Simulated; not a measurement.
# Single-point calculation, with input and output: CH4BSi

System: CH4BSi, multiplicity 2, SMILES [BH][SiH]=C.
Method: UKS r2SCAN-D4/def2-TZVPP.

The geometry is a minimum found at another level. The geometry comes from this level: PBE0-D4/def2-TZVP.

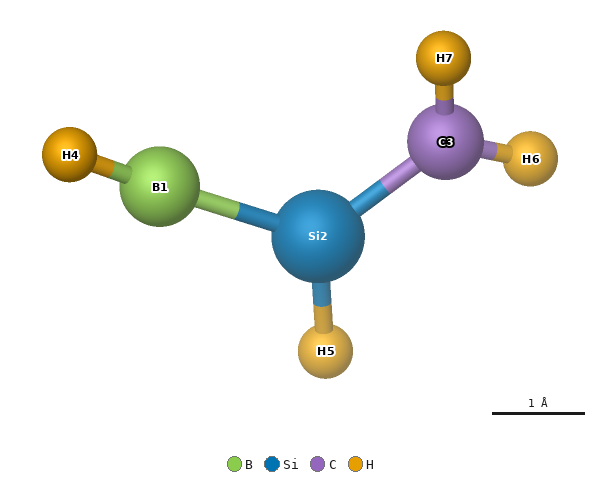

*The structure (ball-and-stick view, seen at a tilt; atoms are numbered from 1 in the order of the input).*

Input:
```yaml
crystal:
  periodic: [false, false, false]
  atoms:
    - {symbol: B, position_ang: [-1.763094, 0.022721, -0.587730]}
    - {symbol: Si, position_ang: [0.124911, 0.057883, -0.597626]}
    - {symbol: C, position_ang: [1.058479, -0.094301, 0.857020]}
    - {symbol: H, position_ang: [-2.915580, -0.218014, -0.500518]}
    - {symbol: H, position_ang: [0.773791, 0.463187, -1.865666]}
    - {symbol: H, position_ang: [2.106201, 0.181287, 0.901444]}
    - {symbol: H, position_ang: [0.615311, -0.412753, 1.793075]}
basis:
  gaussian: {orbitals: def2-TZVPP}
magnetization: {spin_polarized: true, initial_magnetization: 1}
hamiltonian: {xc: r2scan, dispersion: d4}
```

Launched with:
```bash
dft run in.yaml --threads 2 --pin off --events-out ev --progress --plain --max-ram 4352MiB
```

The program's output:
```
Functional definition: r2SCAN
  name "r2SCAN"
  cite "Furness, Kaplan, Ning, Perdew & Sun, J. Phys. Chem. Lett. 11, 8208 (2020) doi:10.1021/acs.jpclett.0c02405"
  cite "Furness, Kaplan, Ning, Perdew & Sun, J. Phys. Chem. Lett. 11, 9248 (2020) doi:10.1021/acs.jpclett.0c03077"
  parent r2scan
  parameter k0 = 0.174
  parameter k1 = 0.065
  parameter a1 = 4.9479
  exchange = r2scan_x(k0 = k0, k1 = k1, a1 = a1)
  correlation = r2scan_c
873 factors; their error is unknown
mean field evaluation 1: about -9639.5419 eV, gradient 4.6e1 eV
mean field evaluation 2: about -9566.8441 eV, gradient 9.4e1 eV
mean field evaluation 4: about -9642.6033 eV, gradient 3.2e1 eV
mean field evaluation 8: about -9650.8932 eV, gradient 5.3e-1 eV
mean field evaluation 16: about -9650.8785 eV, gradient 1.6e-2 eV
mean field evaluation 32: about -9650.8785 eV, gradient 5.7e-5 eV
mean field -9650.87848605 eV, -354.6632427619 hartree, gradient 5.7e-6 eV, S^2 0.846216; 5 other end points of the search recorded, 0 dependent functions left out
reference -9650.87850175 eV, -354.6632433391 hartree; 15, 14 occupied and 145, 146 virtual orbitals, 873 factors
Total energy: -9650.90788564 eV, -354.6643231770 hartree
```

Key numbers:

```csv
quantity,value
outcome,converged
total energy,−9650.9079 eV
mean-field energy,−9650.8785 eV
dispersion energy,−0.0294 eV
⟨S²⟩,0.846
SCF solution under orbital rotations,stable
hardware,"2 threads of Intel Xeon, 31 GiB of memory available, shared host"
wall time,5.5 s (CPU time 9.9 s)
peak memory,0.33 GiB
```

Remarks:

⟨S²⟩ is 0.85 against 0.75 for a pure state: the solution is spin-contaminated.
